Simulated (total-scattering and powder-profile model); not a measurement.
# BaMn₂Sb₂ on a powder diffractometer, simulated

BaMn₂Sb₂ (space group I4/mmm, No. 139), a = 4.530 Å and c = 12.944 Å (computed by DFT). The scan is simulated, not measured: kinematic lines for Cu Kα₁ and Kα₂ radiation, an instrument's peak width, crystallites of 25 nm, a background and counting noise; each point is the mean of eight steps.

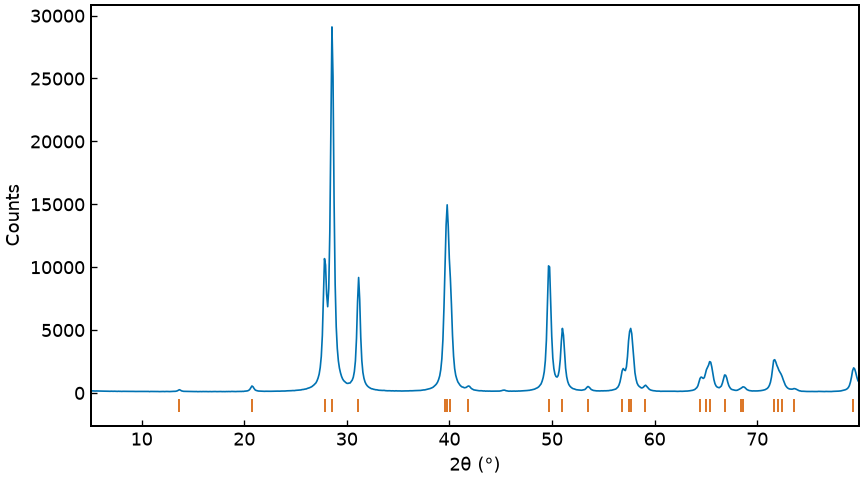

The ticks mark the lines that reach 0.4 % of the strongest. Of the 18 that reach 3 % of the strongest, 13 form maxima of their own and five merge with neighbours. The highest peak, at 28.57°, is (103) with d = 3.124 Å. Kα₂ sets a second peak of half the height beside each line, 0.21° higher for (208) at 71.6°, where a line is 0.42° wide, so that the two merge.
